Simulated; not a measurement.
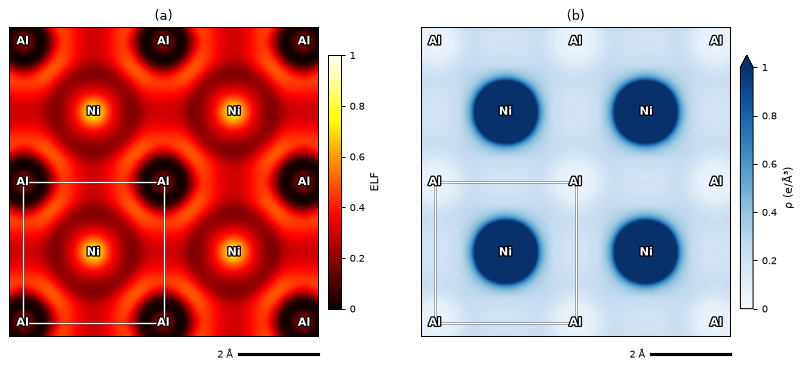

The picture shows: AlNi$_{3}$. (a) ELF; (b) valence pseudo-density on the (010) plane of the conventional cell.

Space group Pm-3m; a structure from a database of computed crystals, not necessarily the ambient phase; spin-polarised.

Theory: DFT PBE, scalar-relativistic, plane waves, PAW.

The density is the valence pseudo-density of a PAW calculation; it isn't the true density close to the nuclei.

Input

```
crystal:
  lattice:
    - [3.5666788946, 0.0, 0.0]
    - [0.0, 3.5666788946, 0.0]
    - [0.0, 0.0, 3.5666788946]
  atoms:
    - { symbol: Al, position: [0.0, 0.0, 0.0] }
    - { symbol: Ni, position: [0.0, 0.5, 0.5], spin: 0.3 }
    - { symbol: Ni, position: [0.5, 0.0, 0.5], spin: 0.3 }
    - { symbol: Ni, position: [0.5, 0.5, 0.0], spin: 0.3 }
basis:
  ecutwfc: 420
kpoints:
  mp_grid: { grid: [14, 14, 14] }
hamiltonian:
  xc: pbe
scf:
  occupations: { method: gaussian, width: 0.15 }
output:
  forces: true
  stress: true
  eigenvalues: true
  populations: true
  write_density: true
  write_potential: true
  elf: true
  volumetric_format: npy
magnetization:
  spin_polarized: true
```

Launched as:

```sh
dft run input.yaml --threads 1 --pin off --max-ram 2560MiB --backend cpu --events-out ev --progress --plain --runs-dir out
```

Below, planes, directions and counts refer to the conventional cell (a = 3.57 Å, b = 3.57 Å, c = 3.57 Å, α = 90.00°, β = 90.00°, γ = 90.00°).

Q: What do the fields say about this system?

A:
- Atoms in the plane: Al and Ni.
- Al–Ni (2.52 Å): the density is about 0.29 e/Å³ at the midpoint; the ELF is about 0.40 at the midpoint.
- Between the atoms the lowest density in this plane is 0.18 e/Å³.
- The features right at Ni lie inside the PAW spheres, where the map follows smoothed inner orbitals and isn't to be read closely.

The PBE single point behind this (4 atoms in its input) took 18 s of wall time on one thread of Intel Xeon 6975P-C (Granite Rapids), with a peak memory of 0.59 GiB. The host was shared, and the program was a development build.
